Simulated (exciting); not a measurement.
# Cl K-edge absorption of KCl (Sylvite), all-electron BSE, part 2 of 3

Aim: the Cl K absorption edge of KCl (Sylvite) with the electron–hole interaction treated explicitly, and what each term of the kernel does.

exciting sodium; X-ray absorption, core-level Bethe-Salpeter equation, exchange and statically screened direct term, Tamm-Dancoff, all-electron LAPW+lo PBEsol.

So far. Step 3 (A richer basis for the empty states): Against the first ground state the total energy moves by -6 meV an atom and the gap by -0.04 eV.

**4. Screening, kernels and BSE for Cl atom 2**

The absorber has 6 K at 3.15 Å (octahedral, site symmetry m-3m).

input.xml reads:

```
<input>
  <title>KCl</title>
  <structure speciespath="." autormt="false" epslat="1.0e-5">
    <crystal>
      <basevect>0.0000000000 5.9459665583 5.9459665583</basevect>
      <basevect>5.9459665583 0.0000000000 5.9459665583</basevect>
      <basevect>5.9459665583 5.9459665583 0.0000000000</basevect>
    </crystal>
    <species speciesfile="K.xml" rmt="2.464">
      <atom coord="0.0000000000 0.0000000000 0.0000000000"/>
    </species>
    <species speciesfile="Cl.xml" rmt="2.300">
      <atom coord="0.5000000000 0.5000000000 0.5000000000"/>
    </species>
  </structure>
  <groundstate do="skip" xctype="GGA_PBE_SOL" ngridk="4 4 4" rgkmax="7" gmaxvr="14" nempty="8" swidth="0.001" maxscl="100" epsengy="1e-5"/>
  <xs xstype="BSE" ngridk="4 4 4" ngridq="4 4 4" vkloff="0.097 0.273 0.493" rgkmax="7" nempty="32" gqmax="3" lmaxapwwf="5" lmaxemat="2" broad="0.01654" tevout="true">
    <energywindow intv="100.325 101.942" points="439"/>
    <screening screentype="full" nempty="53"/>
    <BSE xas="true" xasspecies="2" xasatom="1" xasedge="K" bsetype="singlet" nstlxas="1 28"/>
    <qpointset>
      <qpoint>0 0 0</qpoint>
    </qpointset>
    <plan>
      <doonly task="xsgeneigvec"/>
      <doonly task="writepmatxs"/>
      <doonly task="scrgeneigvec"/>
      <doonly task="scrwritepmat"/>
      <doonly task="screen"/>
      <doonly task="scrcoulint"/>
      <doonly task="exccoulint"/>
    </plan>
  </xs>
</input>
```

input.xml for the last start (plan only) reads:

```
  <plan>
    <doonly task="bse"/>
  </plan>
```

On the command line:

```console
$ OMP_NUM_THREADS=1 mpirun -n 4 exciting
$ OMP_NUM_THREADS=4 exciting
```

Numbers of over 12 decimals in the logs are rounded to 6 here.

The program printed:

```text
| EXCITING SODIUM started for task xsgeneigvec ( 301)                          =
One-shot GS runs for BSE calculations
One-shot GS runs for k+qmt/2 grids
Info(xsgeneigvec): Generating eigenvectors for Q-point      1
Info(xsgeneigvec): Generation of eigenvectors finished
| EXCITING SODIUM started for task writepmatxs ( 320)                          =
Info(writepmatxs): Momentum matrix elements finished
| EXCITING SODIUM started for task scrgeneigvec ( 401)                         =
One-shot GS runs for BSE calculations
One-shot GS runs for k+qmt/2 grids
Info(xsgeneigvec): Generating eigenvectors for Q-point      1
Using screening GS parameters.
Info(xsgeneigvec): Generation of eigenvectors finished
| EXCITING SODIUM started for task scrwritepmat ( 420)                         =
Info(writepmatxs): Momentum matrix elements finished
Info(scrwritepmat): Momentum matrix elements for screening finished
| EXCITING SODIUM started for task screen ( 430)                               =
Info(screenlauncher): Calculating screening for unshifted q-grid.
Info(screenlauncher): Number of q points:       8
Info(screenlauncher): lowest (partially)  unoccupied state:      9
Info(screenlauncher): highest (partially) occupied state  :      8
Info(screenlauncher): number of occupied states considered:    8
Info(screenlauncher): number of unoccupied states considered:   54
Info(screenlauncher): Starting loop over q-points
Info(screenlauncher): Screening for unshifted q-grid finished
Info(screenlauncher): Screening finished
| EXCITING SODIUM started for task scrcoulint ( 440)                           =
Info(scrcoulintlauncher): Setting up screened Coulomb interaction matrix W.
Info(scrcoulintlauncher): Using momentum transfer vectors from list :   1 to  1
Info(scrcoulintlauncher): Calculating screened Coulomb interaction matrix W
Info(scrcoulintlauncher): Momentum transfer list index: iqmt=  1
Info(scrcoulintlauncher): Momentum transfer: vqmtl=   0.000   0.000   0.000
Info(scrcoulintlauncher): Calculating RR block of W
Info(scrcoulint): Inspecting occupations...
Info(setranges_modxs): Number of non-reduced k-points:       64
Info(setranges_modxs): Number of states considered:       41
Info(setranges_modxs): Number of (partially) occupied states:       10
Info(setranges_modxs): Highest (partially) occupied states:        8
Info(setranges_modxs): Number of (partially) unoccupied states:       33
Info(setranges_modxs): Lowest (partially) unoccupied states:        9
Info(scrcoulint): Selecting transitions...
Info(select_transitions): Inspecting transitions in the  band interval:
  lowest occupied state:   1
  highest occupied state:   2
  lowest unoccupied state:   9
  highest unoccupied state:  36
  Opening gap with a scissor of:      0.000/H      0.000/eV
Info(select_transitions): Number of participating transitions:    3584
Info(scrcoulint): Size of file SCCLI will be about     0.097198 GB
Info(scrcoulint): Using q-grid
Info(scrcoulint): Number of reduced q-points:      8
Info(scrcoulint): Number of non-reduced q-points:     64
Info(scrcoulint): Calculating W(G1,G2,qr) fourier coefficients
Info(scrcoulint): Calculating W matrix elements
Info(scrcoulintlauncher): Screened coulomb interaction finished for iqmt=   1
| EXCITING SODIUM started for task exccoulint ( 441)                           =
Info(exccoulintlauncher): Setting up exchange interaction matrix V.
Info(exccoulintlauncher): Using momentum transfer vectors from list :   1 to  1
Info(exccoulintlauncher):Calculating exchange interaction matrix V
Info(exccoulintlauncher): Momentum transfer list index: iqmt=  1
Info(exccoulintlauncher): Momentum transfer: vqmtl=   0.000   0.000   0.000
Info(exccoulintlauncher): Calculating RR block of V
Info(exccoulint): Inspecting occupations...
Info(setranges_modxs): Number of non-reduced k-points:       64
Info(setranges_modxs): Number of states considered:       41
Info(setranges_modxs): Number of (partially) occupied states:       10
Info(setranges_modxs): Highest (partially) occupied states:        8
Info(setranges_modxs): Number of (partially) unoccupied states:       33
Info(setranges_modxs): Lowest (partially) unoccupied states:        9
Info(exccoulint): Selecting transitions...
Info(select_transitions): Inspecting transitions in the  band interval:
  lowest occupied state:   1
  highest occupied state:   2
  lowest unoccupied state:   9
  highest unoccupied state:  36
  Opening gap with a scissor of:      0.000/H      0.000/eV
Info(select_transitions): Number of participating transitions:    3584
Info(exccoulint): Size of file EXCLI will be about     0.097198 GB
Info(exccoulint): Generating plane wave matrix elements for momentum transfer iqmt=   1
  Timing (in seconds)	   :     309.691
Info(exccoulint): Generating V matrix elements
Info(exccoulint): Zeroing Coulomb potential at G+qmt index:  1
Info(exccoulintlauncher): Exchange interaction finished for iqmt=   1
| EXCITING SODIUM started for task bse ( 445)                                  =
Info(bselauncher): Init time:    0.381078
Info(bselauncher): Setting up and diagonalizing BSE Hamiltonian.
Info(bselauncher): Using momentum transfer vectors from list :   1 to  1
Info(bselauncher): Distributing qmt-points over   1 processes.
Info(bselauncher): BSE type: singlet
Info(bselauncher): Momentum transfer list index: iqmt=  1
Info(bselauncher): Momentum transfer: vqmtl=   0.000   0.000   0.000
Info(bse): Inspecting occupations...
Info(setranges_modxs): Number of non-reduced k-points:       64
Info(setranges_modxs): Number of states considered:       41
Info(setranges_modxs): Number of (partially) occupied states:       10
Info(setranges_modxs): Highest (partially) occupied states:        8
Info(setranges_modxs): Number of (partially) unoccupied states:       33
Info(setranges_modxs): Lowest (partially) unoccupied states:        9
Info(select_transitions): Inspecting transitions in the  band interval:
  lowest occupied state:   1
  highest occupied state:   2
  lowest unoccupied state:   9
  highest unoccupied state:  36
  Opening gap with a scissor of:      0.000/H      0.000/eV
Info(select_transitions): Number of participating transitions:    3584
Info(bse): Selecting transitions...
Info(bse):bsegap (eV):  2742.281380
Info(bse): Assembling BSE matrix
  RR/RA blocks of global BSE-Hamiltonian:
  Size of the Hamiltonian:    3584
  Number of k-points:      64
  Distributing matrix to   1 processes
  Local matrix shape   3584 x  3584
Info(bse): max local RAM needed for BSE matrices ~     0.191406 GB
Info(setup_bse_block): Setting up RR part of hamiltonian
Info(setup_bse_block): Singlet spin state
Info(bse): Diagonalizing RR Hamiltonian (TDA)
Info(bse): Invoking Lapack routine ZHEEVR
      3584 eigen solutions found in the interval:
         i1=       1 i2=    3584
Info(bse): Writing excition energies and oscillator strengths to text file.
Info(makespectrum_dist): Making spectrum using formula for coupling with time reversed AR basis.
Info(makespectrum_dist): Using formalism for vanishing momentum transfer.
Info(writederived): Writing quantities derived from the macroscopic dielectric function.
Info(bselauncher): Spectrum finished for iqmt=  1
Info(bselauncher): All done for BSE type singlet
```

Elapsed: 8 min, on 4 MPI ranks of Arm Neoverse V2, shared host.

Wall time by task: xsgeneigvec 2.5 s, writepmatxs 3.8 s, scrgeneigvec 1.8 s, scrwritepmat 1.4 s, screen 23 s, scrcoulint 1.9 min, exccoulint 5.2 min, bse 18 s.

The Cl K spectrum of Cl atom 2 (energy from the Kohn–Sham onset, core level to the lowest empty state found on the meshes used, 2742.00 eV; the ground-state mesh sets it, and the shifted mesh has its lowest transition 0.28 eV above it; Im ε scaled to the maximum of the singlet run; cut below the end of the band set):

```csv
E (eV),Im ε
-4.0,0.02
-3.0,0.04
-2.0,0.08
-1.0,0.30
0.0,0.99
1.0,0.44
2.0,0.28
3.0,0.45
4.0,0.31
5.0,0.25
6.0,0.17
7.0,0.13
8.0,0.09
9.0,0.25
10.0,0.22
11.0,0.19
12.0,0.28
13.0,0.18
14.0,0.16
15.0,0.18
16.0,0.15
17.0,0.18
18.0,0.21
19.0,0.29
20.0,0.16
21.0,0.11
```

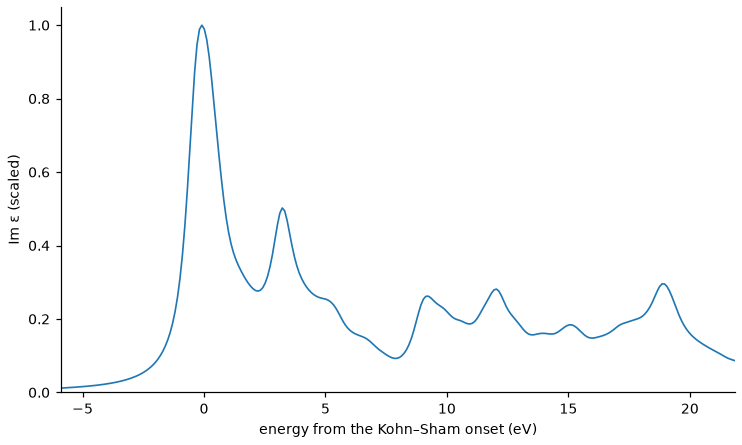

The Cl K edge of Cl atom 2.

Maxima (height): -0.1 eV (1.00), 3.2 eV (0.50), 9.2 eV (0.26), 12.0 eV (0.28), 15.0 eV (0.18) and 18.9 eV (0.30).

The Hamiltonian has 3584 rows. The lowest groups of eigenvalues and the brightest ones, on the scale above (the program counts from the shifted mesh's onset, 0.28 eV higher). Core spinors bring spin-forbidden partners, so dark means forbidden by spin or by symmetry, and the shifted mesh splits states that symmetry would keep together:

```csv
energy (eV),states within 10 meV,relative strength
-1.607,2,1.1e-4
-0.570,2,0.35
-0.362,2,0.72
-0.289,2,1.00
-0.226,2,0.049
-0.212,4,0.12
-0.134,2,0.65
0.056,2,0.57
0.126,2,0.58
0.248,2,0.65
0.560,2,0.39
```

**5. Independent particles**

Edit input.xml of step 4 so:

```diff
@@ -19,3 +19,3 @@
     <screening screentype="full" nempty="53"/>
-    <BSE xas="true" xasspecies="2" xasatom="1" xasedge="K" bsetype="singlet" nstlxas="1 28"/>
+    <BSE xas="true" xasspecies="2" xasatom="1" xasedge="K" bsetype="IP" nstlxas="1 28"/>
     <qpointset>
@@ -24,9 +24,3 @@
     <plan>
-      <doonly task="xsgeneigvec"/>
-      <doonly task="writepmatxs"/>
-      <doonly task="scrgeneigvec"/>
-      <doonly task="scrwritepmat"/>
-      <doonly task="screen"/>
-      <doonly task="scrcoulint"/>
-      <doonly task="exccoulint"/>
+      <doonly task="bse"/>
     </plan>
```

On the command line:

```console
$ OMP_NUM_THREADS=4 exciting
```

The program printed:

```text
| EXCITING SODIUM started for task bse ( 445)                                  =
Info(bselauncher): Init time:    0.381200
Info(bselauncher): Setting up and diagonalizing BSE Hamiltonian.
Info(bselauncher): Using momentum transfer vectors from list :   1 to  1
Info(bselauncher): Distributing qmt-points over   1 processes.
Info(bselauncher): BSE type: IP
Info(bselauncher): Momentum transfer list index: iqmt=  1
Info(bselauncher): Momentum transfer: vqmtl=   0.000   0.000   0.000
Info(bse): Inspecting occupations...
Info(setranges_modxs): Number of non-reduced k-points:       64
[...]
highest unoccupied state:  36
  Opening gap with a scissor of:      0.000/H      0.000/eV
Info(select_transitions): Number of participating transitions:    3584
Info(bse): Selecting transitions...
Info(bse):bsegap (eV):  2742.281380
Info(bse): IP requested, nothing much to do
Info(bse): Writing excition energies and oscillator strengths to text file.
Info(makespectrum_dist): Making spectrum using formula for coupling with time reversed AR basis.
Info(makespectrum_dist): Using formalism for vanishing momentum transfer.
Info(writederived): Writing quantities derived from the macroscopic dielectric function.
Info(bselauncher): Spectrum finished for iqmt=  1
Info(bselauncher): All done for BSE type IP
```

Wall time 1.5 s (4 threads).

Maxima (height): 3.1 eV (0.38), 5.3 eV (0.37), 6.8 eV (0.35), 7.9 eV (0.32) and 21.0 eV (0.45); 3 lower ones aren't listed. Against the singlet run the r.m.s. difference is 80 %. The highest maximum lies at 21.0 eV (0.45), against -0.1 eV (1.00).

**6. Exchange alone**

Edit input.xml of step 5 so:

```diff
@@ -19,3 +19,3 @@
     <screening screentype="full" nempty="53"/>
-    <BSE xas="true" xasspecies="2" xasatom="1" xasedge="K" bsetype="IP" nstlxas="1 28"/>
+    <BSE xas="true" xasspecies="2" xasatom="1" xasedge="K" bsetype="RPA" nstlxas="1 28"/>
     <qpointset>
```

On the command line:

```console
$ OMP_NUM_THREADS=4 exciting
```

The program printed:

```text
| EXCITING SODIUM started for task bse ( 445)                                  =
Info(bselauncher): Init time:    0.382438
Info(bselauncher): Setting up and diagonalizing BSE Hamiltonian.
Info(bselauncher): Using momentum transfer vectors from list :   1 to  1
Info(bselauncher): Distributing qmt-points over   1 processes.
Info(bselauncher): BSE type: RPA
Info(bselauncher): Momentum transfer list index: iqmt=  1
Info(bselauncher): Momentum transfer: vqmtl=   0.000   0.000   0.000
Info(bse): Inspecting occupations...
Info(setranges_modxs): Number of non-reduced k-points:       64
[...]
Info(setup_bse_block): Setting up RR part of hamiltonian
Info(setup_bse_block): Using RPA approximation
Info(bse): Diagonalizing RR Hamiltonian (TDA)
Info(bse): Invoking Lapack routine ZHEEVR
      3584 eigen solutions found in the interval:
         i1=       1 i2=    3584
Info(bse): Writing excition energies and oscillator strengths to text file.
Info(makespectrum_dist): Making spectrum using formula for coupling with time reversed AR basis.
Info(makespectrum_dist): Using formalism for vanishing momentum transfer.
Info(writederived): Writing quantities derived from the macroscopic dielectric function.
Info(bselauncher): Spectrum finished for iqmt=  1
Info(bselauncher): All done for BSE type RPA
```

It took 18 s on 4 threads.

Maxima (height): 3.1 eV (0.38), 5.3 eV (0.37), 6.8 eV (0.35), 7.9 eV (0.32) and 21.0 eV (0.45); 3 lower ones aren't listed. The spectrum is that of the independent-particle run within 1 %.

**7. Direct term alone**

Edit input.xml of step 6 so:

```diff
@@ -19,3 +19,3 @@
     <screening screentype="full" nempty="53"/>
-    <BSE xas="true" xasspecies="2" xasatom="1" xasedge="K" bsetype="RPA" nstlxas="1 28"/>
+    <BSE xas="true" xasspecies="2" xasatom="1" xasedge="K" bsetype="triplet" nstlxas="1 28"/>
     <qpointset>
```

On the command line:

```console
$ OMP_NUM_THREADS=4 exciting
```

The program printed:

```text
| EXCITING SODIUM started for task bse ( 445)                                  =
Info(bselauncher): Init time:    0.380901
Info(bselauncher): Setting up and diagonalizing BSE Hamiltonian.
Info(bselauncher): Using momentum transfer vectors from list :   1 to  1
Info(bselauncher): Distributing qmt-points over   1 processes.
Info(bselauncher): BSE type: triplet
Info(bselauncher): Momentum transfer list index: iqmt=  1
Info(bselauncher): Momentum transfer: vqmtl=   0.000   0.000   0.000
Info(bse): Inspecting occupations...
[...]
Info(setup_bse_block): Setting up RR part of hamiltonian
Info(setup_bse_block): Triplet spin state
Info(bse): Diagonalizing RR Hamiltonian (TDA)
Info(bse): Invoking Lapack routine ZHEEVR
      3584 eigen solutions found in the interval:
         i1=       1 i2=    3584
Info(bse): Writing excition energies and oscillator strengths to text file.
Info(makespectrum_dist): Making spectrum using formula for coupling with time reversed AR basis.
Info(makespectrum_dist): Using formalism for vanishing momentum transfer.
Info(writederived): Writing quantities derived from the macroscopic dielectric function.
Info(bselauncher): Spectrum finished for iqmt=  1
Info(bselauncher): All done for BSE type triplet
```

Wall time 18 s (4 threads).

Maxima (height): -0.1 eV (1.00), 3.2 eV (0.50), 9.2 eV (0.26), 12.0 eV (0.28) and 18.9 eV (0.30); 1 lower ones aren't listed. The spectrum is that of the singlet run within 1 %.

**8. Broadening**

Changed against the first singlet run: half width (eV) from 0.45 to 0.11.

Edit input.xml of step 7 so:

```diff
@@ -16,6 +16,6 @@
   <groundstate do="skip" xctype="GGA_PBE_SOL" ngridk="4 4 4" rgkmax="7" gmaxvr="14" nempty="8" swidth="0.001" maxscl="100" epsengy="1e-5"/>
-  <xs xstype="BSE" ngridk="4 4 4" ngridq="4 4 4" vkloff="0.097 0.273 0.493" rgkmax="7" nempty="32" gqmax="3" lmaxapwwf="5" lmaxemat="2" broad="0.01654" tevout="true">
-    <energywindow intv="100.325 101.942" points="439"/>
+  <xs xstype="BSE" ngridk="4 4 4" ngridq="4 4 4" vkloff="0.097 0.273 0.493" rgkmax="7" nempty="32" gqmax="3" lmaxapwwf="5" lmaxemat="2" broad="0.00404" tevout="true">
+    <energywindow intv="100.325 101.942" points="1199"/>
     <screening screentype="full" nempty="53"/>
-    <BSE xas="true" xasspecies="2" xasatom="1" xasedge="K" bsetype="triplet" nstlxas="1 28"/>
+    <BSE xas="true" xasspecies="2" xasatom="1" xasedge="K" bsetype="singlet" nstlxas="1 28"/>
     <qpointset>
```

On the command line:

```console
$ OMP_NUM_THREADS=4 exciting
```

The program printed:

```text
| EXCITING SODIUM started for task bse ( 445)                                  =
Info(bselauncher): Init time:    0.382305
Info(bselauncher): Setting up and diagonalizing BSE Hamiltonian.
Info(bselauncher): Using momentum transfer vectors from list :   1 to  1
Info(bselauncher): Distributing qmt-points over   1 processes.
Info(bselauncher): BSE type: singlet
Info(bselauncher): Momentum transfer list index: iqmt=  1
Info(bselauncher): Momentum transfer: vqmtl=   0.000   0.000   0.000
Info(bse): Inspecting occupations...
[...]
Info(setup_bse_block): Setting up RR part of hamiltonian
Info(setup_bse_block): Singlet spin state
Info(bse): Diagonalizing RR Hamiltonian (TDA)
Info(bse): Invoking Lapack routine ZHEEVR
      3584 eigen solutions found in the interval:
         i1=       1 i2=    3584
Info(bse): Writing excition energies and oscillator strengths to text file.
Info(makespectrum_dist): Making spectrum using formula for coupling with time reversed AR basis.
Info(makespectrum_dist): Using formalism for vanishing momentum transfer.
Info(writederived): Writing quantities derived from the macroscopic dielectric function.
Info(bselauncher): Spectrum finished for iqmt=  1
Info(bselauncher): All done for BSE type singlet
```

Run time: 20 s. Hardware: 4 threads.

Against the singlet run the r.m.s. difference is 44 %. The highest maximum lies at -0.3 eV (1.96), against -0.1 eV (1.00). Only the width of each line changes; the area stays. A table step wider than the lines misses their tops.

```csv
E (eV),first run,this run
-4.0,0.02,0.01
-3.0,0.04,0.01
-2.0,0.08,0.02
-1.0,0.30,0.10
0.0,0.99,1.33
1.0,0.44,0.31
2.0,0.28,0.22
3.0,0.45,0.54
4.0,0.31,0.28
5.0,0.25,0.28
6.0,0.17,0.14
7.0,0.13,0.11
8.0,0.09,0.03
9.0,0.25,0.42
10.0,0.22,0.24
11.0,0.19,0.14
12.0,0.28,0.46
13.0,0.18,0.18
14.0,0.16,0.16
15.0,0.18,0.23
16.0,0.15,0.12
17.0,0.18,0.19
18.0,0.21,0.18
19.0,0.29,0.43
20.0,0.16,0.14
21.0,0.11,0.12
```

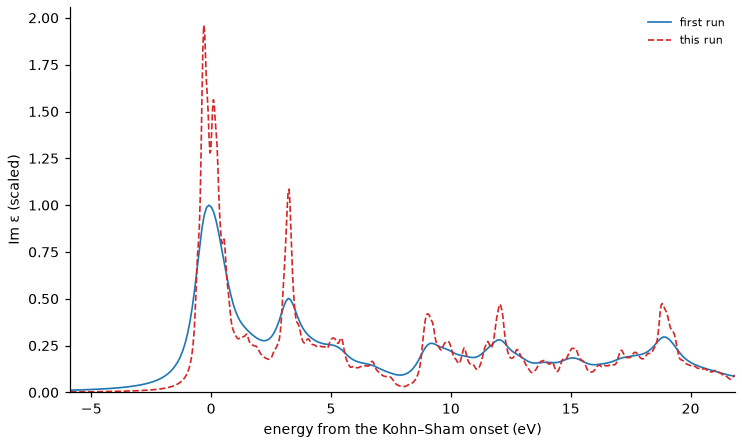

This run beside the first singlet run.

[end of part 2 of 3]

[Banner, clock and machine lines of the logs are left out without a mark of their own.]

[Logs are printed without paths, hosts, clocks, repeated set-up lines and the standing remarks that a program may print on its own settings, such as how far it seeks lower states.]

[Hosts, paths, dates, database ids (printed as entryN), source tags and the programs' standing remarks are cut or masked in the printed files.]
